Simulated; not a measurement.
# Cr₂CdS₄: magnetic order against temperature

Cr₂CdS₄ (space group Fd3̄m, No. 227); a = 10.217 Å. Classical Heisenberg spins (864 of them), simulated by Monte Carlo with exchange couplings computed with PBEsol with a Hubbard term (U − J = 3.5 eV on Cr, a chosen value on which the result depends).

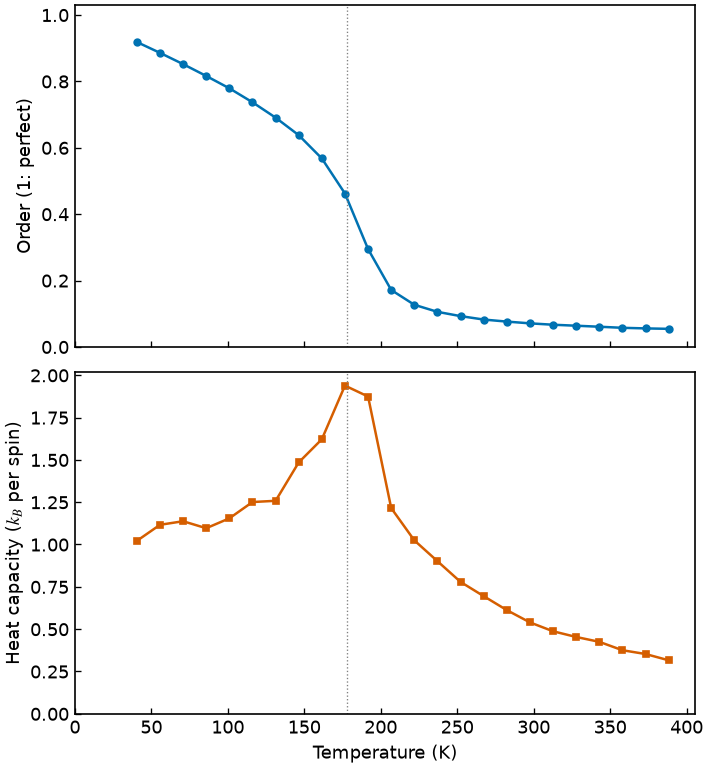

The heat capacity peaks near 178 K, where the ferromagnetic order breaks down; the grid of temperatures makes this uncertain by some 15 K. Mean-field theory with the same couplings puts the transition at 329 K, about 80 % higher, because it leaves out the fluctuations of neighbouring spins. Couplings and temperature belong to the order that was computed; the real material may order differently. Above the peak a little order remains because the simulated piece of crystal is finite, and the scatter of the points is statistical. Towards low temperature the heat capacity tends to one k_B per spin, not to zero: the spins are classical vectors.

Cost of the run (SCF, exchange couplings and bands, from a saved state, PBEsol+U, spin-polarised, Cr2CdS4, 14 atoms, k-mesh 6×6×6, cutoff 420 eV): 18 min of wall time on 4 threads of Arm Neoverse V2, shared host. The earlier runs whose files it reads are not counted.
